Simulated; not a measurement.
# Simulated XPS, UPS and emission spectra of CsSnBr3, part 3 of 4

Aim: the valence spectrum of CsSnBr3 from He I to hard X-rays, and which orbitals make each feature.

DFT, PBE, plane-wave PAW, default files, scalar-relativistic (the session's first sound run).

So far. Step 2 (The base run): At this level the gap is 0.50 eV on the path. Step 4 (With LDA): At this level the gap is 0.43 eV on the path.

**5. A coarser DOS mesh**

This step: DFT, PBE, plane-wave PAW, default files, scalar-relativistic.

A coarser mesh is cheaper; this run shows what it does to the DOS. The DOS is also smeared by Gaussians here, in place of tetrahedra.

input.yaml

```yaml
crystal:
  lattice:
    - [5.83900561, 0.0, 0.0]
    - [0.0, 5.83900561, 0.0]
    - [0.0, 0.0, 5.83900561]
  atoms:
    - { symbol: Cs, position: [0.0, 0.0, 0.0] }
    - { symbol: Sn, position: [0.5, 0.5, 0.5] }
    - { symbol: Br, position: [0.0, 0.5, 0.5] }
    - { symbol: Br, position: [0.5, 0.5, 0.0] }
    - { symbol: Br, position: [0.5, 0.0, 0.5] }
kpoints:
  mp_grid: { grid: [4, 4, 4] }
scf:
  occupations: { method: fermi_dirac, width: 0.02 }
  n_extra_bands: 14
hamiltonian:
  xc: pbe
  pseudopotentials: { kind: paw }
output:
  forces: true
  stress: true
  dos:
    projected: true
    de: 0.05
    e_range: [-36, 12]
    nscf_kmesh: { grid: [2, 2, 2] }
    method: { smearing: { sigma: 0.1, scheme: gaussian } }
```

Launch:

```sh
$ dft run input.yaml --threads 2 --pin off --max-ram 4096MiB --backend cpu --events-out ev --progress --plain --runs-dir out
```

Numbers of over 12 decimals in the logs are rounded to 6 here.

Log:

```text
[...]
Crystal: 5 atoms, lattice volume = 199.075 Å³
Basis set: ecut = 420 eV, 3887 PW (Γ), exchange–correlation on 80×80×80 points (8 copies of the dense FFT grid, shifted against one another)
Bands: 36, of which v1, the nominal top of the filled ones, is band 22 counted from 1 (21 counted from 0)
Symmetry: 48 space group operations
[...]
k-points: 10 of 64
[...]
SCF iter   1: F=—  HF=-20050.677751 eV  |F-HF|=—  |Δ(HF+E_count)|=         —  Δρ=1.34e-3  dr2=8.39e-3  ethr=1.77e-3  ⟨swp⟩=7.4  Hψ=2006  notcnv=0  defer=18
[...]
SCF iter   6: F=-20050.675596 eV  HF=-20050.675596 eV  |F-HF|=4.31e-8  |Δ(HF+E_count)|=   7.88e-7  Δρ=4.11e-6  dr2=3.74e-8  ethr=2.27e-10  ⟨swp⟩=11.8  Hψ=2431  notcnv=0
SCF 1 converged in 6 iterations: F = -20050.675596 eV  dr2 = 3.74e-8
[...]
SCF converged after 6 iterations
Free energy (F): -20050.675596 eV
[...]
Internal energy: -20050.675596 eV  (E = F + TS)
E sigma→0 (E₀):  -20050.675596 eV
Entropy (-TS):   -0.000000 eV (-0.000 meV/atom)
Fermi energy:    4.779742 eV
[...]
--- Stress (GPa, compression-positive) ---
        0.767640       0.000000       0.000000
        0.000000       0.767640       0.000000
        0.000000       0.000000       0.767640
  P = ⅓ Tr σ = 0.7676 GPa (7.676 kbar)
--- Band table (eV; the first three rows and the last of 10) ---
  k-point 0: bands = [... 18 lower, 1.5416, 1.6728, 1.6728, 1.6728, 6.7870, 7.8275, 7.8275, 8.4760, ... 10 higher]
  k-point 1: bands = [... 18 lower, 1.4730, 1.6066, 1.6066, 1.7785, 7.3582, 7.7611, 8.2153, 8.2805, ... 10 higher]
  k-point 2: bands = [... 18 lower, 1.4077, 1.5559, 1.5559, 2.5529, 6.0225, 8.2214, 8.8556, 8.8695, ... 10 higher]
  k-point 9: bands = [... 18 lower, 2.0391, 2.0391, 2.0391, 4.5424, 5.0391, 5.0391, 5.0391, 8.2729, ... 10 higher]
```

It took 2.7 s on 2 threads of Arm Neoverse V2, shared host; peak memory 0.45 GiB; 5.1 s of CPU time.

This step gave:

```yaml
free_energy: -20050.6756 eV
fermi_energy: 4.780 eV
gap_by_band_count: 0.4967 eV
pressure: 0.7676 GPa
share_of_occupied_states_in_no_projected_shell: 0.0029 of the occupied states in the window
dos_at_the_fermi_level: 0.0509 states/eV/cell
```

Maxima picked by a test of local sharpness, so broad peaks and shoulders can be missing; peaks within 0.45 eV of a curve's cut are left out. Valence peaks, by row:

```
photon energy (eV)  binding energy (eV)  height (% of the maximum within 13 eV)  main shell  its share (%)
              21.2                  9.3                                    90.7       Cs 5p          98.49
              21.2                 5.35                                    25.7       Br 4p          91.72
              21.2                  3.4                                     100       Br 4p          99.71
              21.2                  1.2                                   6.185       Br 4p          99.59
               100                22.45                                    1035       Sn 4d          94.56
               100                 15.5                                   184.8       Br 4s          98.06
               100                  9.3                                   75.85       Cs 5p           95.4
               100                 7.65                                   13.31       Sn 5s          64.06
               100                  6.5                                   5.358       Sn 5s          69.03
               100                 5.35                                   26.75       Br 4p          86.76
               100                  3.4                                     100       Br 4p          98.15
               100                  1.2                                   10.36       Br 4p          58.53
               900                22.45                                   580.3       Sn 4d             95
               900                 15.5                                    78.7       Br 4s          96.72
               900                  9.3                                   76.88       Cs 5p          96.96
               900                 7.65                                   7.588       Sn 5s          51.18
               900                 5.35                                   27.13       Br 4p          86.14
               900                  3.4                                     100       Br 4p          98.84
               900                  1.2                                   8.082       Br 4p          75.55
              1487                22.45                                   487.8       Sn 4d          92.86
              1487                 15.5                                   91.21       Br 4s          96.89
              1487                  9.3                                   92.49       Cs 5p          97.29
              1487                 7.65                                    8.49       Sn 5s          54.16
              1487                 5.35                                   27.73       Br 4p           84.2
              1487                  3.4                                     100       Br 4p          98.76
              1487                  1.2                                    8.42       Br 4p          72.45
              5950                22.45                                   176.5       Sn 4d          68.85
              5950                 15.5                                   118.9       Br 4s          97.63
              5950                  9.3                                     100       Cs 5p          97.57
              5950                 7.65                                   10.13       Sn 5s          69.83
              5950                  6.5                                   4.173       Sn 5s          73.59
              5950                 5.35                                   17.16       Br 4p          75.34
              5950                  3.4                                   55.88       Br 4p          97.88
              5950                  1.2                                   6.867       Br 4p           49.2
```

Spectra as before, but with a recipe of its own (widths, and in some runs the light), which changes peak heights and what is resolved: Gaussian 0.6 eV, Lorentzian 0.1 eV plus 0 times the binding energy, unpolarised light, analyser at 90°, Fermi edge at 300 K; some photon energies differ too.

Side by side:

```
                               quantity  this run  base run  difference
DOS at the Fermi level (states/eV/cell)    0.0509         0      0.0509
```

**6. Another volume**

A changed volume shows how band widths and levels follow the bond length.

The cell differs from the one that the last finished run ended in (a 5.839 → 5.916 Å, b 5.839 → 5.916 Å, c 5.839 → 5.916 Å).

input.yaml, as its differences from that of step 5:

```diff
@@ -2,5 +2,5 @@
   lattice:
-    - [5.83900561, 0.0, 0.0]
-    - [0.0, 5.83900561, 0.0]
-    - [0.0, 0.0, 5.83900561]
+    - [5.9158434427, 0.0, 0.0]
+    - [0.0, 5.9158434427, 0.0]
+    - [0.0, 0.0, 5.9158434427]
   atoms:
@@ -13,2 +13,7 @@
   mp_grid: { grid: [4, 4, 4] }
+  band_path:
+    path:
+      - [[0.0, 0.0, 0.0], [0.0, 0.5, 0.0], [0.5, 0.5, 0.0], [0.0, 0.0, 0.0], [0.5, 0.5, 0.5], [0.0, 0.5, 0.0]]
+      - [[0.5, 0.5, 0.5], [0.5, 0.5, 0.0]]
+    npoints: 15
 scf:
@@ -26,3 +31,3 @@
     e_range: [-36, 12]
-    nscf_kmesh: { grid: [2, 2, 2] }
-    method: { smearing: { sigma: 0.1, scheme: gaussian } }
+    nscf_kmesh: { grid: [8, 8, 8] }
+  fatbands: true
```

Log:

```text
[...]
Crystal: 5 atoms, lattice volume = 207.038 Å³
Basis set: ecut = 420 eV, 3959 PW (Γ), exchange–correlation on 80×80×80 points (8 copies of the dense FFT grid, shifted against one another)
Bands: 36, of which v1, the nominal top of the filled ones, is band 22 counted from 1 (21 counted from 0)
Symmetry: 48 space group operations
[...]
k-points: 10 of 64
[...]
SCF iter   1: F=—  HF=-20050.694451 eV  |F-HF|=—  |Δ(HF+E_count)|=         —  Δρ=1.13e-3  dr2=6.99e-3  ethr=1.77e-3  ⟨swp⟩=7.6  Hψ=2007  notcnv=0  defer=11
[...]
SCF iter   6: F=-20050.692583 eV  HF=-20050.692583 eV  |F-HF|=2.96e-8  |Δ(HF+E_count)|=   5.96e-7  Δρ=3.92e-6  dr2=3.23e-8  ethr=2.27e-10  ⟨swp⟩=11.4  Hψ=2443  notcnv=0
SCF 1 converged in 6 iterations: F = -20050.692583 eV  dr2 = 3.23e-8
[...]
SCF converged after 6 iterations
Free energy (F): -20050.692583 eV
[...]
Internal energy: -20050.692583 eV  (E = F + TS)
E sigma→0 (E₀):  -20050.692583 eV
Fermi energy:    4.287556 eV
[...]
--- Stress (GPa, compression-positive) ---
       -0.054645       0.000000       0.000000
        0.000000      -0.054645       0.000000
        0.000000       0.000000      -0.054645
  P = ⅓ Tr σ = -0.0546 GPa (-0.546 kbar)
--- Band table (eV; the first three rows and the last of 10) ---
  k-point 0: bands = [... 18 lower, 1.2704, 1.3816, 1.3816, 1.3816, 6.4267, 7.5386, 7.5386, 8.1813, ... 10 higher]
  k-point 1: bands = [... 18 lower, 1.2089, 1.3236, 1.3236, 1.4562, 6.9387, 7.2460, 7.9027, 7.9652, ... 10 higher]
  k-point 2: bands = [... 18 lower, 1.1501, 1.2812, 1.2812, 2.1259, 5.5598, 7.8242, 8.3258, 8.3258, ... 10 higher]
  k-point 9: bands = [... 18 lower, 1.7318, 1.7318, 1.7318, 3.9522, 4.6449, 4.6449, 4.6449, 7.9150, ... 10 higher]
```

Run time: 17 s. Hardware: 2 threads; peak memory 0.6 GiB.

Numbers from this step:

```
free energy                                    : -20050.6926 eV
Fermi energy                                   : 4.288 eV
gap by band count                              : 0.6928 eV
pressure                                       : -0.05464 GPa
share of occupied states in no projected shell : 0.0028 of the occupied states in the window
DOS at the Fermi level                         : 0 states/eV/cell
gap on the path                                : 0.692 eV
```

Electronic bands along the path, in eV, zero at the Fermi level; v1 is the highest filled band, c1 the lowest empty one:

```
    point     v4     v3     v2     v1    c1    c2    c3    c4
        Γ  -3.02  -2.90  -2.90  -2.90  2.14  3.25  3.25  3.90
        X  -3.14  -3.00  -3.00  -2.16  1.27  3.54  4.04  4.04
        M  -3.25  -3.25  -2.57  -1.23  0.85  0.85  3.65  4.28
        Γ  -3.02  -2.90  -2.90  -2.90  2.14  3.25  3.25  3.90
        R  -2.56  -2.56  -2.56  -0.33  0.36  0.36  0.36  3.63
        X  -3.14  -3.00  -3.00  -2.16  1.27  3.54  4.04  4.04
jump to R  -2.56  -2.56  -2.56  -0.33  0.36  0.36  0.36  3.63
        M  -3.25  -3.25  -2.57  -1.23  0.85  0.85  3.65  4.28
```

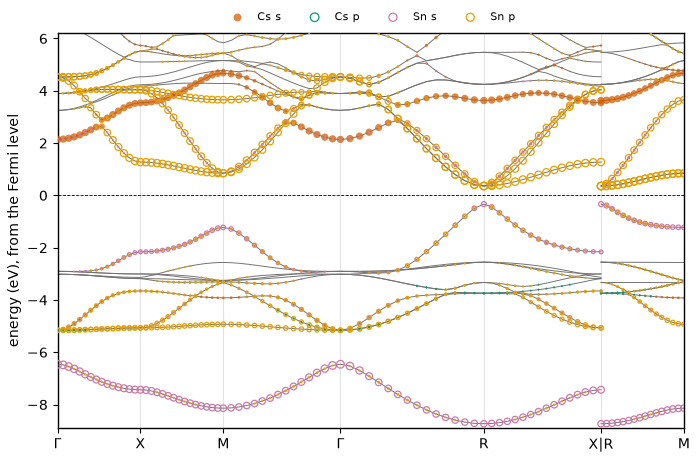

Electronic bands along the path; dots are coloured as in the legend, and their area grows with the weight.

Simulated valence spectra by photon energy, shown to 13 eV, since a deeper line would dwarf them at some energies; the 100 % can be that line's tail at the edge; this run's widths, added to any smearing of the DOS itself: Gaussian 0.1 eV, Lorentzian 0.05 eV. The intensity by binding energy, zero at the Fermi level; values in % of the maximum within 13 eV:

```
binding energy (eV)  21.2 eV   60 eV  250 eV  1486.7 eV  8047.8 eV
                  0   0.0879  0.0462  0.0510     0.0378     0.0219
                  2     6.41    2.33    3.85       2.89       2.01
                  4     19.0    5.75    9.80       7.24       3.94
                  6    0.186   0.108   0.123     0.0952     0.0634
                  8     3.46    2.71    4.31       3.41       3.68
                 10        -   0.271   0.232      0.223      0.217
                 12        -   0.115  0.0539     0.0437     0.0391
```

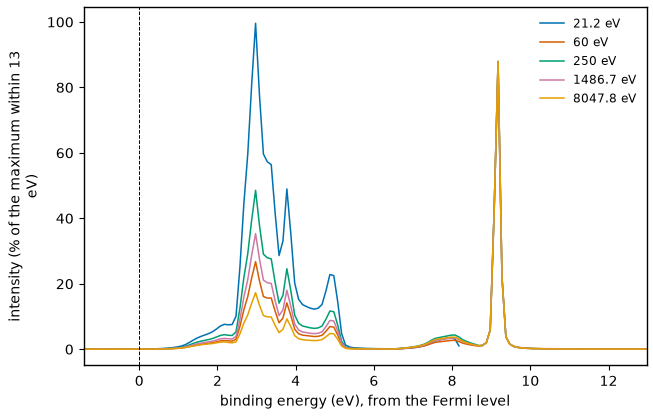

Intensity, plotted against binding energy.

Spectra as before, but with a recipe of its own (widths, and in some runs the light), which changes peak heights and what is resolved: Gaussian 0.1 eV, Lorentzian 0.05 eV plus 0 times the binding energy, unpolarised light, analyser at 45°, Fermi edge at 300 K; some photon energies differ too.

The two runs compared:

```
            quantity  this run  base run  difference
gap on the path (eV)     0.692     0.497       0.195
```

One result that differs is the gap on the path, 0.692 eV against 0.497 eV.

(Continued in part 4 of 4.)

[Logs are printed without paths, hosts, clocks, repeated set-up lines and the standing remarks that a program may print on its own settings, such as how far it seeks lower states.]

[Hosts, paths, dates, database ids (printed as entryN), source tags and the programs' standing remarks are cut or masked in the printed files.]

[Maps of the electrostatic potential energy from the program leave out the sawtooth potential of an applied field or a dipole correction, so their vacuum need not be flat; work functions include it.]

[Peak lists hold at most the 14 tallest peaks of each spectrum; further lines can be left out.]
